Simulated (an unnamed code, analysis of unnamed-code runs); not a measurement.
# H centre (neutral interstitial F) in BaF2: hyperfine coupling against experiment

Aim: the hyperfine coupling of the H centre (neutral interstitial F) in BaF2, to be set beside the measurement. Set-up: PBE, 24-site cell, PBE lattice, 420 eV, k: the single point 1/4 1/4 1/4 then 2x2x2 shifted 0.5 0.5 0.5, wide Gaussian smearing. The model is a cell of 24 host atoms with 1 F put in. The isotropic coupling follows from the spin density at the nucleus, the nuclear g-factor and the total spin.

**The experiment.** 19F on the interstitial side, contact part, printed as 265 G: 742.7 MHz, by EPR (spin resonance) (quoted in “Geometry and charge distribution of H centres in the fluorite structure”, 1981, S Parker, K S Song, C R A Catlow and A M Stoneham, quoting earlier work (1974)). 19F on the lattice side, contact part, printed as 246 G: 689.4 MHz, by EPR (spin resonance) (quoted in “Geometry and charge distribution of H centres in the fluorite structure”, 1981, S Parker, K S Song, C R A Catlow and A M Stoneham, quoting earlier work (1974)). The runs below try to reproduce this.

Program: the unnamed code. Level of theory: plane-wave PAW DFT, PBE; relaxation of all atoms of a defect supercell. Results are calculated unless marked as measured.

## 1. The starting structure

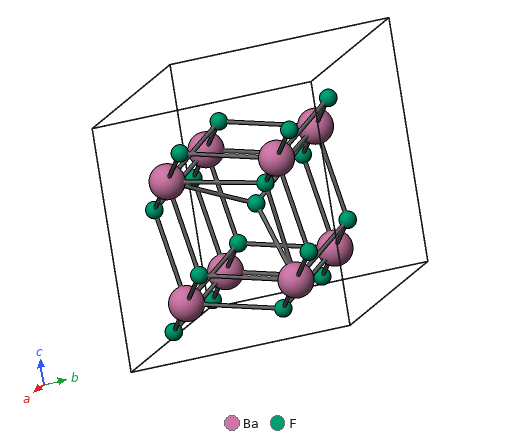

Start, viewed slightly off an axis; barium pink, fluorine teal.

The cell holds 25 atoms: 8 Ba and 17 F. Cell: a = 8.833 Å, b = 8.833 Å, c = 8.833 Å, α = 60.0°, β = 60.0°, γ = 60.0°. It derives from BaF2 (space group Fm-3m). Nearest the centre at fractional (0.338, 0.338, 0.338): F25 at 0.81 Å, F3 at 1.16 Å, Ba16 at 2.55 Å, Ba10 at 2.55 Å, Ba19 at 2.55 Å, F8 at 2.74 Å, F14 at 2.74 Å, F5 at 2.74 Å.

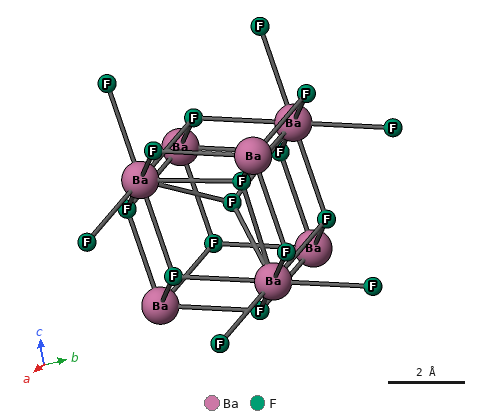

The atoms within 5 Å of the centre.

The host's primitive cell comes from a first run (plane-wave PAW DFT, PBE; relaxation of the host's cell and atoms): vectors of 4.417, 4.417 and 4.417 Å. That is 20.31 Å³ an atom, 2.2 % over the diffraction cell's volume. The supercell is built on it.

## 2. Relaxation, charge 0

Every later number rests on the structure around the defect, so the atoms are relaxed at the host's lattice first.

File relax/input.yaml:

```yaml
relax:
  f_tol: 0.02
  max_steps: 80
  escape_saddle: false
crystal:
  lattice:
    - [0.0, 6.24599127, 6.24599127]
    - [6.24599127, 0.0, 6.24599127]
    - [6.24599127, 6.24599127, 0.0]
  atoms:
    - { symbol: Ba, position: [0.0, 0.0, 0.0] }
    - { symbol: F, position: [0.125, 0.125, 0.125] }
    - { symbol: F, position: [0.391178377, 0.391178377, 0.391178377] }
    - { symbol: Ba, position: [0.0, 0.0, 0.5] }
    - { symbol: F, position: [0.125, 0.125, 0.625] }
    - { symbol: F, position: [0.375, 0.375, 0.875] }
    - { symbol: Ba, position: [0.0, 0.5, 0.0] }
    - { symbol: F, position: [0.125, 0.625, 0.125] }
    - { symbol: F, position: [0.375, 0.875, 0.375] }
    - { symbol: Ba, position: [0.0, 0.5, 0.5] }
    - { symbol: F, position: [0.125, 0.625, 0.625] }
    - { symbol: F, position: [0.375, 0.875, 0.875] }
    - { symbol: Ba, position: [0.5, 0.0, 0.0] }
    - { symbol: F, position: [0.625, 0.125, 0.125] }
    - { symbol: F, position: [0.875, 0.375, 0.375] }
    - { symbol: Ba, position: [0.5, 0.0, 0.5] }
    - { symbol: F, position: [0.625, 0.125, 0.625] }
    - { symbol: F, position: [0.875, 0.375, 0.875] }
    - { symbol: Ba, position: [0.5, 0.5, 0.0] }
    - { symbol: F, position: [0.625, 0.625, 0.125] }
    - { symbol: F, position: [0.875, 0.875, 0.375] }
    - { symbol: Ba, position: [0.5, 0.5, 0.5] }
    - { symbol: F, position: [0.625, 0.625, 0.625] }
    - { symbol: F, position: [0.875, 0.875, 0.875] }
    - { symbol: F, position: [0.300504, 0.300504, 0.300504] }
basis:
  ecutwfc: 420
  xc_grid: 2
hamiltonian:
  xc: pbe
kpoints:
  mp_grid: { grid: [1, 1, 1], shift: [0.25, 0.25, 0.25] }
magnetization:
  spin_polarized: true
  initial_magnetization: 1
  spin_locking: { lock_magnetization: hard }
scf:
  occupations: { method: gaussian, width: 1.0 }
  max_iter: 60
output:
  forces: true
checkpoint:
  write: "../relax.run"
  compress: false
  write_wavefunctions: true
  write_every: 100000
```

Started as:

```sh
$ dft run input.yaml --threads 2 --pin off --max-ram 3768MiB --backend cpu --events-out ev --progress --plain --runs-dir out
```

Numbers of over 12 decimals in the logs are rounded to 6 here.

The program printed:

```text
[... repeated set-up lines and file paths are left out, and long positions are rounded to six places ...]
band count auto-derived: 138 (N_el = 199.0; filled up to band 100; 125 by the electrons, moments and atoms)
Engine: dft, aarch64-unknown-linux-gnu
Pseudopotentials: kind: paw
Pseudopotential: Ba, paw, valence charge 10, recommended cutoff 420 eV (normal), Ba.paw
Pseudopotential: F, paw, valence charge 7, recommended cutoff 420 eV (normal), F.paw
Functional definition: PBE
  parameter kappa = 0.804
  parameter beta = 0.066725
  exchange = pbe_x(kappa = kappa, mu = beta*pi^2/3)
  correlation = pbe_c(beta = beta)
Crystal: 25 atoms, lattice volume = 487.342 Å³
Basis set: ecut = 420 eV, 9505 PW (Γ), exchange–correlation on 120×120×120 points (8 copies of the dense FFT grid, shifted against one another)
Bands: 138, of which v1, the nominal top of the filled ones, is band 100 counted from 1 (99 counted from 0)
Symmetry: 6 space group operations
Space group: R3m (ITA 160), of the structure as read, at distance tolerance 7.9e-5 Å
Magnetic group: BNS 160.65 (UNI 1295), of the structure as read, at distance tolerance 7.9e-5 Å
k-points: 1
Non-local potential: Ba, projectors of the file, l = 0: 3, l = 1: 2, l = 2: 2, l = 3: 2
Non-local potential: F, projectors of the file, l = 0: 2, l = 1: 2, l = 2: 1
PAW form: soft (Blöchl's): semilocal exchange-correlation on the pseudo side does not see the compensation charge
PAW one-centre angular grid: Ba, 194 points (default); XC on 64 Gauss nodes
PAW one-centre angular grid: F, 110 points (default); XC on 64 Gauss nodes
Initial density: superposition of atomic densities (chi_scale 0.1, normalization cell, long waves kept (reshape's long-wave potential 0.13 eV rms))
Starting moments: Σ|m| = 1 μB on 25 of 25 sites
Initial wavefunctions: pseudopotential atomic-orbital guess
Functional: x = pbe(κ = 0.804, μ = 0.219515), c = pbe(β = 0.066725)
SCF iter   1: F=—  HF=-61409.382023 eV  |F-HF|=—  |Δ(HF+E_count)|=         —  Δρ=7.53e-2 (↑7.04e-2 ↓7.53e-2)  dr2=1.01e2  dr2_m=3.24e-1  M=1.000 μB ∫|m|=1.005 μB  β_m=0.30  ethr=3.10e-3  ⟨swp⟩=19.0  Hψ=2198  notcnv=0
preconditioner: auto → Resta (q_TF=auto, 2.350 Å⁻¹)  ε∞=4.5  [insulator: Δε(μ)=1.367 eV  Ē_g=11.094 eV  σ=1.000 eV  W_gap=0.64  n_scr=112 (ndim 8)  ℏωp=20.7 eV  f_vac=0.000  D(μ)=2.24/eV (n_scr^D=8)  ε∞_Penn≈4.5]
spin=Collinear: Resta preconditioning applied to the charge; magnetization (m = ρ↑ − ρ↓) channel mixes plain (no charge-response kernel on spin).
SCF iter   2: F=—  HF=-61388.961842 eV  |F-HF|=—  |Δ(HF+E_count)|=    2.04e1  Δρ=2.15e-2 (↑2.10e-2 ↓2.15e-2)  dr2=1.40e1  dr2_m=2.11e-1  M=1.000 μB ∫|m|=1.060 μB  β_m=0.35  ethr=3.10e-3  ⟨swp⟩=5.0  Hψ=1079  notcnv=0
SCF iter   3: F=—  HF=-61386.353081 eV  |F-HF|=—  |Δ(HF+E_count)|=    2.61e0  Δρ=1.50e-2 (↑1.20e-2 ↓1.50e-2)  dr2=6.26e0  dr2_m=1.98e-1  M=1.000 μB ∫|m|=1.032 μB  β_m=0.53  ethr=3.10e-3  ⟨swp⟩=2.5  Hψ=449  notcnv=0  defer=24
SCF iter   4: F=—  HF=-61384.837704 eV  |F-HF|=—  |Δ(HF+E_count)|=    1.52e0  Δρ=1.38e-2 (↑7.88e-3 ↓1.38e-2)  dr2=2.70e0  dr2_m=7.26e-2  M=1.000 μB ∫|m|=1.040 μB  β_m=0.51  ethr=3.10e-3  ⟨swp⟩=2.0  Hψ=434  notcnv=0  defer=25
SCF iter   5: F=—  HF=-61384.184616 eV  |F-HF|=—  |Δ(HF+E_count)|=   6.53e-1  Δρ=4.74e-3 (↑3.31e-3 ↓4.74e-3)  dr2=3.27e-1  dr2_m=2.03e-2  M=1.000 μB ∫|m|=1.044 μB  β_m=0.75  ethr=1.36e-3  ⟨swp⟩=2.0  Hψ=486  notcnv=0  defer=41
SCF iter   6: F=—  HF=-61384.359686 eV  |F-HF|=—  |Δ(HF+E_count)|=   1.75e-1  Δρ=3.01e-3 (↑1.61e-3 ↓3.01e-3)  dr2=8.93e-2  dr2_m=5.67e-3  M=1.000 μB ∫|m|=1.042 μB  β_m=0.76  ethr=1.64e-4  ⟨swp⟩=2.0  Hψ=368  notcnv=0  defer=41
SCF iter   7: F=—  HF=-61384.401443 eV  |F-HF|=—  |Δ(HF+E_count)|=   4.18e-2  Δρ=1.67e-3 (↑1.19e-3 ↓1.67e-3)  dr2=3.69e-2  dr2_m=4.96e-4  M=1.000 μB ∫|m|=1.043 μB  β_m=0.70  ethr=4.49e-5  ⟨swp⟩=2.0  Hψ=410  notcnv=0  defer=41
SCF iter   8: F=—  HF=-61384.423136 eV  |F-HF|=—  |Δ(HF+E_count)|=   2.17e-2  Δρ=6.94e-4 (↑3.85e-4 ↓6.94e-4)  dr2=6.17e-3  dr2_m=3.33e-4  M=1.000 μB ∫|m|=1.041 μB  β_m=0.85  ethr=1.86e-5  ⟨swp⟩=2.0  Hψ=502  notcnv=0  defer=42
SCF iter   9: F=—  HF=-61384.435799 eV  |F-HF|=—  |Δ(HF+E_count)|=   1.27e-2  Δρ=5.42e-4 (↑3.50e-4 ↓5.42e-4)  dr2=2.83e-3  dr2_m=1.01e-4  M=1.000 μB ∫|m|=1.039 μB  β_m=0.70  ethr=3.10e-6  ⟨swp⟩=2.0  Hψ=409  notcnv=0  defer=42
SCF iter  10: F=—  HF=-61384.436237 eV  |F-HF|=—  |Δ(HF+E_count)|=   4.38e-4  Δρ=1.61e-4 (↑1.07e-4 ↓1.61e-4)  dr2=3.72e-4  dr2_m=4.27e-5  M=1.000 μB ∫|m|=1.039 μB  β_m=0.85  ethr=1.42e-6  ⟨swp⟩=2.5  Hψ=345  notcnv=0  defer=42
SCF iter  11: F=—  HF=-61384.436680 eV  |F-HF|=—  |Δ(HF+E_count)|=   4.42e-4  Δρ=6.11e-5 (↑4.85e-5 ↓6.11e-5)  dr2=1.04e-4  dr2_m=1.18e-6  M=1.000 μB ∫|m|=1.039 μB  β_m=0.87  ethr=1.87e-7  ⟨swp⟩=2.0  Hψ=383  notcnv=0  defer=42
SCF iter  12: F=—  HF=-61384.436675 eV  |F-HF|=—  |Δ(HF+E_count)|=   4.27e-6  Δρ=4.20e-5 (↑3.78e-5 ↓4.20e-5)  dr2=4.71e-5  dr2_m=2.12e-7  M=1.000 μB ∫|m|=1.039 μB  β_m=0.80  ethr=5.23e-8  ⟨swp⟩=2.0  Hψ=394  notcnv=0  defer=42
SCF iter  13: F=—  HF=-61384.436671 eV  |F-HF|=—  |Δ(HF+E_count)|=   4.41e-6  Δρ=2.95e-5 (↑1.84e-5 ↓2.95e-5)  dr2=1.76e-5  dr2_m=7.15e-7  M=1.000 μB ∫|m|=1.039 μB  β_m=0.90  ethr=2.36e-8  ⟨swp⟩=2.0  Hψ=442  notcnv=0  defer=42
SCF iter  14: F=—  HF=-61384.436673 eV  |F-HF|=—  |Δ(HF+E_count)|=   2.17e-6  Δρ=2.21e-5 (↑1.50e-5 ↓2.21e-5)  dr2=5.88e-6  dr2_m=1.37e-7  M=1.000 μB ∫|m|=1.039 μB  β_m=0.75  ethr=5.03e-9  ⟨swp⟩=3.5  Hψ=735  notcnv=0
SCF iter  15: F=-61384.436672 eV  HF=-61384.436672 eV  |F-HF|=4.17e-7  |Δ(HF+E_count)|=   6.55e-7  Δρ=5.68e-6 (↑3.58e-6 ↓5.68e-6)  dr2=7.29e-7  dr2_m=1.73e-8  M=1.000 μB ∫|m|=1.039 μB  ethr=2.96e-9  ⟨swp⟩=3.0  Hψ=667  notcnv=0
SCF 1 converged in 15 iterations: F = -61384.436672 eV  dr2 = 7.29e-7
  greatest PAW one-centre occupation: 0.955 electrons in one spin orbital (limit 2), on the Ba atom at site 21 (counted from 0), in its partial waves of l = 0
relax step   1: F+E_penalty+E_count = -61384.43667196 eV  Δ(F+E_penalty+E_count) = +0.000e0 eV  max|allowed force component| = 1.144e0 eV/Å  Δτ_max = 0.0000 Å  (15 SCF iters, dr2 threshold 1.00e-5 eV, accepted)
[... the SCF cycles and remarks between the steps are left out from here to the last step ...]
relax step   2: F+E_penalty+E_count = -61384.91120325 eV  Δ(F+E_penalty+E_count) = -4.745e-1 eV  max|allowed force component| = 8.218e-1 eV/Å  Δτ_max = 0.1945 Å  (10 SCF iters, dr2 threshold 8.18e-5 eV, accepted)
relax step   3: F+E_penalty+E_count = -61385.17192548 eV  Δ(F+E_penalty+E_count) = -2.607e-1 eV  max|allowed force component| = 4.571e-1 eV/Å  Δτ_max = 0.1949 Å  (9 SCF iters, dr2 threshold 4.22e-5 eV, accepted)
relax step   4: F+E_penalty+E_count = -61385.30559333 eV  Δ(F+E_penalty+E_count) = -1.337e-1 eV  max|allowed force component| = 2.674e-1 eV/Å  Δτ_max = 0.2000 Å  (7 SCF iters, dr2 threshold 6.47e-5 eV, accepted)
relax step   5: F+E_penalty+E_count = -61385.37895692 eV  Δ(F+E_penalty+E_count) = -7.336e-2 eV  max|allowed force component| = 1.318e-1 eV/Å  Δτ_max = 0.2000 Å  (7 SCF iters, dr2 threshold 2.21e-5 eV, accepted)
relax step   6: F+E_penalty+E_count = -61385.38017091 eV  Δ(F+E_penalty+E_count) = -1.214e-3 eV  max|allowed force component| = 7.526e-2 eV/Å  Δτ_max = 0.2000 Å  (8 SCF iters, dr2 threshold 4.22e-6 eV, accepted)
relax step   7: F+E_penalty+E_count = -61385.40819878 eV  Δ(F+E_penalty+E_count) = -2.803e-2 eV  max|allowed force component| = 1.674e-2 eV/Å  Δτ_max = 0.0484 Å  (8 SCF iters, dr2 threshold 1.38e-6 eV, accepted)
iter 1 solved again at ethr=1.55e-10 eV; its pass at ethr=3.10e-3 eV (dr2=3.08e-7 eV) is discarded
SCF iter   1: F=—  HF=-61385.408198 eV  |F-HF|=—  |Δ(HF+E_count)|=         —  Δρ=4.88e-6 (↑4.61e-6 ↓4.88e-6)  dr2=3.06e-7  dr2_m=5.60e-9  M=1.000 μB ∫|m|=1.022 μB  β_m=0.30  ethr=1.55e-10  ⟨swp⟩=1.0  Hψ=768  notcnv=0
SCF iter   2: F=—  HF=-61385.408199 eV  |F-HF|=—  |Δ(HF+E_count)|=   1.52e-7  Δρ=3.36e-6 (↑3.29e-6 ↓3.36e-6)  dr2=1.74e-7  dr2_m=3.02e-9  M=1.000 μB ∫|m|=1.022 μB  β_m=0.65  ethr=1.54e-10  ⟨swp⟩=1.0  Hψ=228  notcnv=0
SCF iter   3: F=—  HF=-61385.408199 eV  |F-HF|=—  |Δ(HF+E_count)|=   2.81e-7  Δρ=4.85e-6 (↑1.77e-6 ↓4.85e-6)  dr2=2.12e-7  dr2_m=1.43e-8  M=1.000 μB ∫|m|=1.022 μB  β_m=0.53  ethr=5.03e-11  ⟨swp⟩=3.0  Hψ=684  notcnv=0
SCF iter   4: F=-61385.408199 eV  HF=-61385.408199 eV  |F-HF|=7.62e-8  |Δ(HF+E_count)|=   7.92e-9  Δρ=3.27e-6 (↑7.97e-7 ↓3.27e-6)  dr2=9.03e-8  dr2_m=7.73e-9  M=1.000 μB ∫|m|=1.022 μB  ethr=5.03e-11  ⟨swp⟩=2.0  Hψ=838  notcnv=0
SCF 8 converged in 4 iterations: F = -61385.408199 eV  dr2 = 9.03e-8
relax step   8: F+E_penalty+E_count = -61385.40819878 eV  Δ(F+E_penalty+E_count) = -2.627e-9 eV  max|allowed force component| = 1.660e-2 eV/Å  Δτ_max = 0.0000 Å  (4 SCF iters, accepted)
NSCF: frozen V_eff on 1 k-points
the band table was solved once a step of the walk had ended and its energy, with any forces and stress, was formed, with the checks that follow a solve (1521 applications of the Hamiltonian). They found nothing against the state; [...]
SCF converged after 4 iterations
Magnetization: 1.0000 μB (100.0000 up, 99.0000 down)
Absolute magnetization: 1.0225 μB (∫|ρ↑−ρ↓|, with the PAW one-centre terms)
Spin contamination: 0.0006 ħ² per cell (⟨S²⟩ above its minimum at these occupations)
Per-site moments (μB) at R_I (Å): [(0.00482633, 1.068215), (0.038376, 1.068215), (0.037810, 1.070735), [... 22 left out ...]
Free energy (F): -61385.408199 eV
Harris-Foulkes:  -61385.408199 eV  (|F-HF|=7.62e-8)
Internal energy: -61383.939123 eV  (E = F + TS)
E sigma→0 (E₀):  -61384.673661 eV
Entropy (-TS):   -1.469075 eV (-58.763 meV/atom)
Fermi energy:    4.212555 (↑ 6.742932, ↓ 4.212555) eV
--- Per-component energies (eV) ---
  E_band       = -859.103714
  E_kinetic    = 4867.918917
  E_local      = -12989.965824  (includes V_loc(G=0)·N_el)
  E_nonlocal   = 1702.571442
  E_hartree    = 4904.034754
  E_xc         = -2716.944573
  E_vxc        = -2842.902208  (∫ρ·V_xc dr)
  E_paw        = -45211.679978  (= ΣΔE_a)
  E_vpaw       = -1404.826022  (= ΣTr[D̂ρ^β])
  E_aug_tail   = 0.034936  (compensation charges beyond the density's cutoff)
  E_ewald      = -11939.908798
  E_smearing   = -1.469075  (= −TS)
  E_closure    = -0.000000  (closes the sum)
  Σ components = -61385.408199   (vs F -61385.408199, Δ=0.00e0)
--- Forces (eV/Å), atoms counted from 1 ---
  atom   1  Ba    -0.01450272    -0.01450272    -0.01450272
  atom   2  F     -0.00030522    -0.00030522    -0.00030522
  atom   3  F      0.00675235     0.00675235     0.00675235
  atom   4  Ba     0.01304194     0.01304194     0.00223280
  atom   5  F     -0.00112706    -0.00112706     0.00722297
  atom   6  F     -0.00450819    -0.00450819    -0.00595886
  atom   7  Ba     0.01304194     0.00223280     0.01304194
  atom   8  F     -0.00112706     0.00722297    -0.00112706
  atom   9  F     -0.00450819    -0.00595886    -0.00450819
  atom  10  Ba     0.01651183    -0.00876287    -0.00876287
  atom  11  F      0.00598068    -0.00447125    -0.00447125
  atom  12  F     -0.01659867     0.00431454     0.00431454
  atom  13  Ba     0.00223280     0.01304194     0.01304194
  atom  14  F      0.00722297    -0.00112706    -0.00112706
  atom  15  F     -0.00595886    -0.00450819    -0.00450819
  atom  16  Ba    -0.00876287     0.01651183    -0.00876287
  atom  17  F     -0.00447125     0.00598068    -0.00447125
  atom  18  F      0.00431454    -0.01659867     0.00431454
  atom  19  Ba    -0.00876287    -0.00876287     0.01651183
  atom  20  F     -0.00447125    -0.00447125     0.00598068
  atom  21  F      0.00431454     0.00431454    -0.01659867
  atom  22  Ba    -0.00144136    -0.00144136    -0.00144136
  atom  23  F      0.00047345     0.00047345     0.00047345
  atom  24  F     -0.00169973    -0.00169973    -0.00169973
  atom  25  F      0.00437229     0.00437229     0.00437229
  max |Σ_I F_I| component: 1.40e-5 eV/Å
--- Band table (eV) ---
  k-point 0 ↑: bands = ["-19.9947", "-19.8712", "-19.8439", "-19.8439", [... 130 left out ...] "14.3467", "14.3467", "14.4026", "14.4843"]
  k-point 0 ↓: bands = ["-19.9894", "-19.8686", "-19.8418", "-19.8418", [... 130 left out ...] "14.3554", "14.3554", "14.4143", "14.4906"]
--- Relaxed structure (8 steps of the walk, 8 accepted, 0 SCFs on fresh bases) ---
  F+E_penalty+E_count = -61385.40819878 eV   max|allowed force component| = 1.660e-2 eV/Å
  atoms:
    - { symbol: Ba, position: [0.002668, 0.002668, 0.002668] }
    - { symbol: F, position: [0.122354, 0.122354, 0.122354] }
    - { symbol: F, position: [0.382955, 0.382955, 0.382955] }
    - { symbol: Ba, position: [0.008020, 0.008020, 0.496858] }
    - { symbol: F, position: [0.121820, 0.121820, 0.642461] }
    - { symbol: F, position: [0.383499, 0.383499, 0.863054] }
    - { symbol: Ba, position: [0.008020, 0.496858, 0.008020] }
    - { symbol: F, position: [0.121820, 0.642461, 0.121820] }
    - { symbol: F, position: [0.383499, 0.863054, 0.383499] }
    - { symbol: Ba, position: [0.008749, 0.496897, 0.496897] }
    - { symbol: F, position: [0.124479, 0.627924, 0.627924] }
    - { symbol: F, position: [0.380694, 0.877610, 0.877610] }
    - { symbol: Ba, position: [0.496858, 0.008020, 0.008020] }
    - { symbol: F, position: [0.642461, 0.121820, 0.121820] }
    - { symbol: F, position: [0.863054, 0.383499, 0.383499] }
    - { symbol: Ba, position: [0.496897, 0.008749, 0.496897] }
    - { symbol: F, position: [0.627924, 0.124479, 0.627924] }
    - { symbol: F, position: [0.877610, 0.380694, 0.877610] }
    - { symbol: Ba, position: [0.496897, 0.496897, 0.008749] }
    - { symbol: F, position: [0.627924, 0.627924, 0.124479] }
    - { symbol: F, position: [0.877610, 0.877610, 0.380694] }
    - { symbol: Ba, position: [0.502923, 0.502923, 0.502923] }
    - { symbol: F, position: [0.628800, 0.628800, 0.628800] }
    - { symbol: F, position: [0.876611, 0.876611, 0.876611] }
    - { symbol: F, position: [0.252535, 0.252535, 0.252535] }
```

Wall time 78 s (2 threads of Arm Neoverse V2, shared host); peak memory 1 GiB; 2.5 min of CPU time.

The run converged, but on settings that a careful run would not use, so its numbers are not the defect's.

(Part 1 of 2 ends here.)

[Logs are printed without paths, hosts, clocks, repeated set-up lines and the standing remarks that a program may print on its own settings, such as how far it seeks lower states.]

[Hosts, paths, dates, database ids (printed as entryN), source tags and the programs' standing remarks are cut or masked in the printed files.]

[For some hosts the program warned that the k-mesh of the response run may be too coarse for force constants and the static dielectric constant; such warnings are not shown here.]
